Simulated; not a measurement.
Consider KMgF3 (Pm-3m).

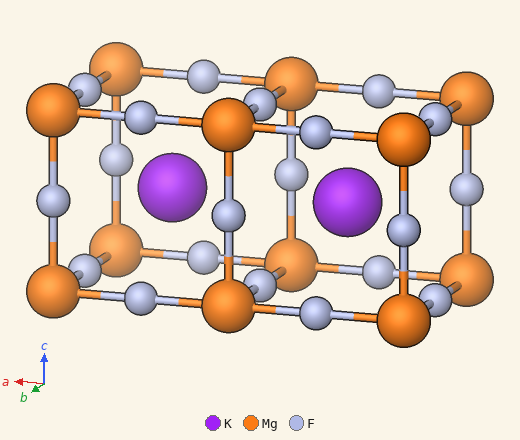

The structure (potassium purple, magnesium orange, fluorine light blue). 2×1×1 cells are drawn. Some periodic images of atoms are drawn too.

Symmetry: Pm-3m, No. 221, cubic system. The conventional cell has a = 3.986 Å, b = 3.986 Å, c = 3.986 Å, α = 90.00°, β = 90.00°, γ = 90.00°. Nearest to K lie 12 F at 2.82 Å. Mg has 6 F at 1.99 Å nearest. Nearest to F lie 2 Mg at 1.99 Å and 4 K at 2.82 Å. Farther neighbours and most contacts between anions are not listed.

```yaml
crystal:
  lattice:
    - [3.98590, 0.00000, 0.00000]
    - [0.00000, 3.98590, 0.00000]
    - [0.00000, 0.00000, 3.98590]
  atoms:
    - { symbol: K, position: [0.50000, 0.50000, 0.50000] }
    - { symbol: Mg, position: [0.00000, 0.00000, 0.00000] }
    - { symbol: F, position: [0.50000, 0.00000, 0.00000] }
    - { symbol: F, position: [0.00000, 0.50000, 0.00000] }
    - { symbol: F, position: [0.00000, 0.00000, 0.50000] }
```

The cell and positions come from the Crystallography Open Database and are kept as given unless a step says otherwise. PAW set soft_2, made with PBE.

Gaps computed with an electronic-structure code without a self-energy: PBE 7.33 eV, HSE06 9.58 eV and PBE0 10.34 eV. The mean ε∞ by PBE perturbation theory is 2.09.

**Question.** Estimate the G0W0@PBE gap with 4×4×4 mesh, 406 empty bands, screening to 200 eV, default PAW files.

About 11.36 eV: on its mesh the run moves the gap from 7.33 eV by +4.02 eV. Among the scalar-relativistic levels given, PBE0 is nearest (−1.02 eV). One-shot corrections scale roughly with one over ε∞, here 0.48. Bands and cutoff are finite, so the gap is not at the basis limit. The miss can reach some tenths of an eV and take either sign; the mesh is an error of its own. The 4×4×4 mesh is coarse for this cell (its supercell is 16 Å along the shortest edge). The RPA ε∞ on it, from the PBE start, is 2.01; such meshes misread the long-range screening, most where the gap is narrow. This is the ideal cubic cell; many perovskites, halides above all, are cubic only on average, and local tilts or off-centring can widen the gap.

Wall times in the study that this comes from, which may hold more runs than are used here (KMgF3, 5 atoms, cutoff 420 eV), all on 1 × NVIDIA H100 80GB HBM3 (shared by up to 3 runs) with 3 threads of AMD EPYC 7R13 (Zen 3), shared host:

| run | level | k-mesh | empty bands | screening cutoff | frequencies | wall time |
| --- | --- | --- | --- | --- | --- | --- |
| SCF and bands | PBE | 6×6×6 | – | – | – | 3.2 s |
| G0W0 | PBE | 4×4×4 | 406 | 200 eV | contour deformation | 8.3 s |
| SCF and bands | HSE06 | 4×4×4 | – | – | – | 12 s |
| dielectric response | PBE | 6×6×6 | – | – | – | 7.6 s |
| SCF and bands | PBE0 | 4×4×4 | – | – | – | 16 s |

[Paths, hosts, dates, memory and timing lines, banners, echoed tables and standing remarks are left out of the program output.]

[Logs are printed without paths, hosts, clocks, repeated set-up lines and the standing remarks that a program may print on its own settings, such as how far it seeks lower states.]

[Runs of the session that timed out or met a known fault of the program may be left out.]

[Cells called generated may have been cut or substituted from an entry of the Crystallography Open Database or the Materials Project.]

[Hosts, paths, dates, database ids (printed as entryN), source tags and the programs' standing remarks are cut or masked in the printed files.]
